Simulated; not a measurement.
**Al3Cu2: single-point calculation**

System: Al3Cu2 (P-1, 5 atoms in the cell).
Method: DFT, PBEsol, plane waves, PAW, no spin polarisation.

The structure derives from a Materials Project entry. Figures and captions count atoms from 1; the log counts them from 0 in places.

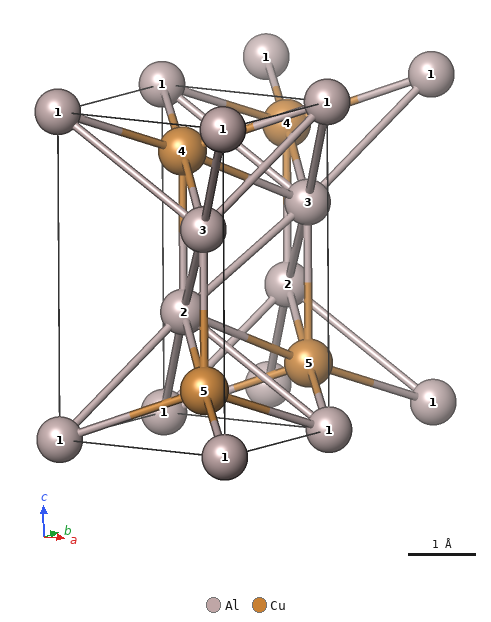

**Figure 1.** The input geometry (ball-and-stick view of the cell of the calculation, repeated 1 × 2 × 1, seen slightly off an axis; atoms are numbered from 1 in the order of the input).

## Input
```yaml
crystal:
  lattice:
    - [4.0985856014, 0.0, 0.0]
    - [-2.0492928007, 3.5494792504, 0.0]
    - [0.1494630253, 0.0, 4.9821008425]
  atoms:
    - { symbol: Al, position: [0.0, 0.0, 0.0] }
    - { symbol: Al, position: [0.3331335309, 0.6666316947, 0.3515332542] }
    - { symbol: Al, position: [0.6668664691, 0.3333683053, 0.6484667458] }
    - { symbol: Cu, position: [0.332214005, 0.6667175929, 0.8423952082] }
    - { symbol: Cu, position: [0.667785995, 0.3332824071, 0.1576047918] }
kpoints:
  mp_grid: { grid: [12, 12, 8] }
hamiltonian:
  xc: pbesol
scf:
  occupations: { method: gaussian, width: 0.1 }
  mixing: { algorithm: msr1, beta: 0.9 }
output:
  forces: true
  eigenvalues: true
  stress: true
accuracy: high
```

Run on 1 thread of AMD EPYC (Zen 5), 64 GiB of memory available, shared host.

Command:
```bash
dft run input.yaml --threads 1 --pin off --max-ram 2560MiB --backend cpu --events-out ev --progress --plain --runs-dir out
```

## Output
```
Engine: dft, x86_64-unknown-linux-gnu
Pseudopotentials: kind: paw
Pseudopotential: Al, paw, valence charge 3, recommended cutoff 420 eV (normal), Al.paw
Pseudopotential: Cu, paw, valence charge 19, recommended cutoff 420 eV (normal), Cu.paw
Functional definition: PBEsol
  exchange = pbesol_x
  correlation = pbesol_c
Crystal: 5 atoms, lattice volume = 72.479 Å³
Basis set: ecut = 420 eV, 1401 PW (Γ), exchange–correlation on 64×64×80 points (8 copies of the dense FFT grid, shifted against one another)
Bands: 29, of which v1, the nominal top of the filled ones, is band 24 counted from 1 (23 counted from 0)
Symmetry: 2 space group operations
Space group: P-1 (ITA 2), of the structure as read, at distance tolerance 4.2e-5 Å
k-points: 580 of 1152
Non-local potential: Al, projectors of the file, l = 0: 2, l = 1: 2, l = 2: 1
Non-local potential: Cu, projectors of the file, l = 0: 3, l = 1: 2, l = 2: 3, l = 3: 1
PAW form: soft (Blöchl's): semilocal exchange-correlation on the pseudo side does not see the compensation charge
PAW frozen core: Al, regenerated for the run's functional, and the local potential with it (the file was generated under x = pbe(κ = 0.804, μ = 0.2195149727645171), c = pbe(β = 0.06672455060314922))
PAW frozen core: Cu, regenerated for the run's functional, and the local potential with it (the file was generated under x = pbe(κ = 0.804, μ = 0.2195149727645171), c = pbe(β = 0.06672455060314922))
PAW one-centre angular grid: Al, 110 points (default); XC on 64 Gauss nodes
PAW one-centre angular grid: Cu, 590 points (default); XC on 64 Gauss nodes
Initial density: superposition of atomic densities (neutral atoms: chi_scale 0, normalization atom), corrected by the library's trained network
Initial wavefunctions: pseudopotential atomic-orbital guess
Functional: x = pbesol(κ = 0.804, μ = 0.12345679012345678), c = pbesol(β = 0.046)
SCF iter   1: F=—  HF=-14752.043651 eV  |F-HF|=—  |Δ(HF+E_count)|=         —  Δρ=1.14e-2  dr2=5.83e-2  ethr=1.77e-3  ⟨swp⟩=6.3  Hψ=75597  notcnv=0
preconditioner: auto → Kerker (q_TF=auto, 2.538 Å⁻¹)  [metal: Δε(μ)=0.002 eV  Ē_g=7.556 eV  σ=0.100 eV  W_gap=0.01  n_scr=22 (ndim 8)  ℏωp=24.3 eV  f_vac=0.001  D(μ)=1.30/eV (n_scr^D=8)]
SCF iter   2: F=—  HF=-14752.106610 eV  |F-HF|=—  |Δ(HF+E_count)|=   6.30e-2  Δρ=2.70e-2  dr2=3.08e-1  ethr=1.24e-4  ⟨swp⟩=2.0  Hψ=37686  notcnv=0  defer=594
SCF iter   3: F=—  HF=-14752.032495 eV  |F-HF|=—  |Δ(HF+E_count)|=   7.41e-2  Δρ=2.05e-3  dr2=2.73e-3  ethr=1.24e-4  ⟨swp⟩=2.0  Hψ=32477  notcnv=0  defer=594
SCF iter   4: F=—  HF=-14752.031980 eV  |F-HF|=—  |Δ(HF+E_count)|=   5.15e-4  Δρ=9.26e-4  dr2=5.07e-4  ethr=5.81e-6  ⟨swp⟩=2.0  Hψ=27915  notcnv=0  defer=322
SCF iter   5: F=—  HF=-14752.031885 eV  |F-HF|=—  |Δ(HF+E_count)|=   9.46e-5  Δρ=2.46e-4  dr2=5.07e-5  ethr=1.08e-6  ⟨swp⟩=2.0  Hψ=22294  notcnv=0  defer=322
SCF iter   6: F=—  HF=-14752.031856 eV  |F-HF|=—  |Δ(HF+E_count)|=   2.98e-5  Δρ=1.39e-4  dr2=1.32e-5  ethr=1.08e-7  ⟨swp⟩=1.1  Hψ=16262  notcnv=0  defer=322
SCF iter   7: F=—  HF=-14752.031853 eV  |F-HF|=—  |Δ(HF+E_count)|=   2.47e-6  Δρ=2.37e-5  dr2=2.82e-7  ethr=2.81e-8  ⟨swp⟩=2.1  Hψ=22587  notcnv=0  defer=322
iter 8 met the thresholds in force, and the SCF goes on for the forces or the stress (scf.convergence.dr2_threshold)
SCF iter   8: F=-14752.031853 eV  HF=-14752.031853 eV  |F-HF|=2.52e-9  |Δ(HF+E_count)|=   6.90e-9  Δρ=2.88e-6  dr2=6.52e-9  ethr=2.13e-10  ⟨swp⟩=7.6  Hψ=68246  notcnv=0
SCF iter   9: F=—  HF=-14752.031853 eV  |F-HF|=—  |Δ(HF+E_count)|=   1.03e-9  Δρ=6.29e-7  dr2=3.77e-10  ethr=1.39e-11  ⟨swp⟩=2.0  Hψ=25166  notcnv=0
SCF iter  10: F=-14752.031853 eV  HF=-14752.031853 eV  |F-HF|=1.09e-11  |Δ(HF+E_count)|=  5.82e-11  Δρ=1.40e-7  dr2=2.26e-11  ethr=1.00e-12  ⟨swp⟩=4.0  Hψ=55902  notcnv=0
SCF 1 converged in 10 iterations: F = -14752.031853 eV  dr2 = 2.26e-11
  greatest PAW one-centre occupation: 1.000 electrons in one spin orbital (limit 2), on the Cu atom at site 4 (counted from 0), in its partial waves of l = 0
```

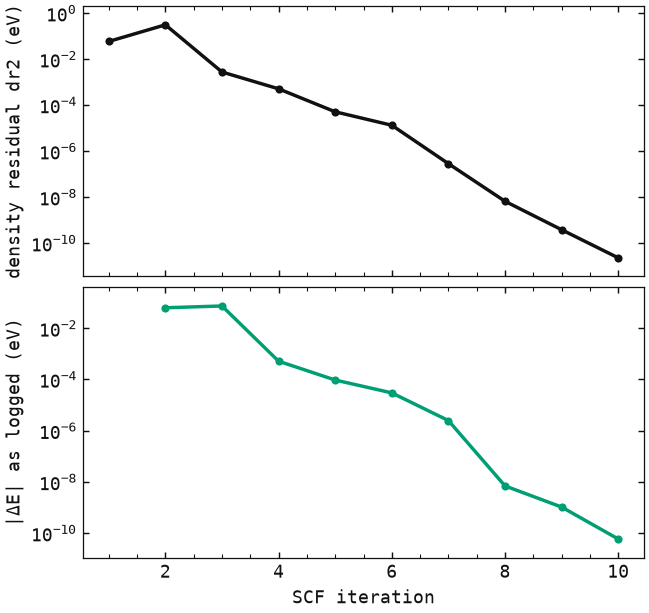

**Figure 2.** Convergence of the self-consistent field: density residual dr2 and size of the energy change against the SCF iteration. The residual comes down, with one marked jump up, by a factor of about 5, at step 2.

```
SCF converged after 10 iterations
Free energy (F): -14752.031853 eV
Harris-Foulkes:  -14752.031853 eV  (|F-HF|=1.09e-11)
Internal energy: -14752.025240 eV  (E = F + TS)
E sigma→0 (E₀):  -14752.028546 eV
Entropy (-TS):   -0.006613 eV (-1.323 meV/atom)
Fermi energy:    11.251720 eV
--- Per-component energies (eV) ---
  E_band       = -932.085985
  E_kinetic    = 672.064804
  E_local      = -11635.357272  (includes V_loc(G=0)·N_el)
  E_nonlocal   = 803.168685
  E_hartree    = 5222.237793
  E_xc         = -299.336595
  E_vxc        = -322.398314  (∫ρ·V_xc dr)
  E_paw        = -4608.281108  (= ΣΔE_a)
  E_vpaw       = -894.039666  (= ΣTr[D̂ρ^β])
  E_aug_tail   = 0.000477  (compensation charges beyond the density's cutoff)
  E_ewald      = -4906.991845
  E_core_change = 0.469821  (= ΣΔE_core)
  E_smearing   = -0.006613  (= −TS)
  E_closure    = 0.000000  (closes the sum)
  Σ components = -14752.031853   (vs F -14752.031853, Δ=0.00e0)
--- Forces (eV/Å), atoms counted from 1 ---
  atom   1  Al     0.00000000     0.00000000     0.00000000
  atom   2  Al    -0.00294112     0.00017399     0.00047796
  atom   3  Al     0.00294112    -0.00017399    -0.00047796
  atom   4  Cu    -0.00723582     0.00074112     0.00177630
  atom   5  Cu     0.00723582    -0.00074112    -0.00177630
  max |Σ_I F_I| component: 0.00e0 eV/Å
--- Stress (GPa, compression-positive) ---
        0.150665      -0.618852      -1.458211
       -0.618852      -0.008231       0.152616
       -1.458211       0.152616       0.177601
  P = ⅓ Tr σ = 0.1067 GPa (1.067 kbar)
--- Band table (eV; the first three rows and the last of 580) ---
  k-point 0: bands = ["-102.7314", "-102.7300", "-60.2486", "-60.2458", "-60.2422", "-60.2400", "-60.2307", "-60.2227", "-0.0294", "4.8294", "5.3471", "5.9080", "5.9154", "6.2694", "6.2758", "6.7841", "6.7896", "7.1625", "7.1760", "7.6309", "7.6411", "11.0446", "11.0678", "12.5846", "12.6267", "13.7556", "14.1202", "16.2063", "16.5861"]
  k-point 1: bands = ["-102.7314", "-102.7300", "-60.2486", "-60.2458", "-60.2422", "-60.2400", "-60.2307", "-60.2227", "0.0595", "4.2508", "5.5772", "5.8958", "5.9017", "6.2610", "6.2681", "6.8040", "6.8105", "7.1226", "7.1686", "7.1846", "8.6613", "11.1479", "11.1653", "12.6333", "12.6776", "13.7774", "14.1733", "15.6062", "15.7355"]
  k-point 2: bands = ["-102.7314", "-102.7300", "-60.2486", "-60.2458", "-60.2422", "-60.2400", "-60.2307", "-60.2227", "0.3195", "3.3377", "5.7492", "5.8685", "5.8712", "6.2396", "6.2477", "6.8535", "6.8648", "6.9580", "7.1559", "7.1749", "10.1021", "11.4501", "11.4524", "12.7578", "12.8156", "13.8396", "14.3138", "14.6561", "14.6948"]
  k-point 579: bands = ["-102.7311", "-102.7304", "-60.2490", "-60.2472", "-60.2409", "-60.2405", "-60.2302", "-60.2226", "3.7187", "3.8141", "4.1719", "4.9245", "5.9070", "6.3524", "6.3988", "6.6033", "6.6346", "6.6815", "6.9964", "7.0972", "7.1842", "7.7495", "9.4853", "11.0830", "11.9888", "12.2345", "16.3128", "16.6612", "16.6850"]
```

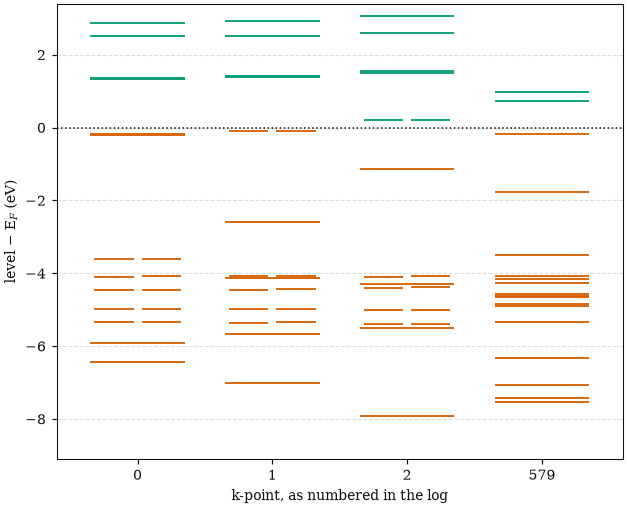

**Figure 3.** Kohn–Sham levels near the Fermi level (dotted) at the few k-points that the log prints; levels within 0.02 eV of each other stand side by side. The system is metallic on the full mesh.

## Results in brief

| quantity | value |
| --- | --- |
| outcome | converged |
| space group (tolerance 0.01 Å) | P-1 (2) |
| electrons treated | 47 |
| free energy | −14752.0319 eV |
| Fermi energy | 11.252 eV |
| gap on the k-point mesh | none (metallic) |
| pressure | 0.11 GPa |
| largest force (length of the vector) | 0.007 eV/Å |
| wall time | 27 s |
| peak memory | 1.1 GiB |

## Notes

Settings chosen away from the usual ones: scf.mixing.algorithm set to msr1; scf.mixing.beta set to 0.9; accuracy set to high; basis.ecutwfc removed.
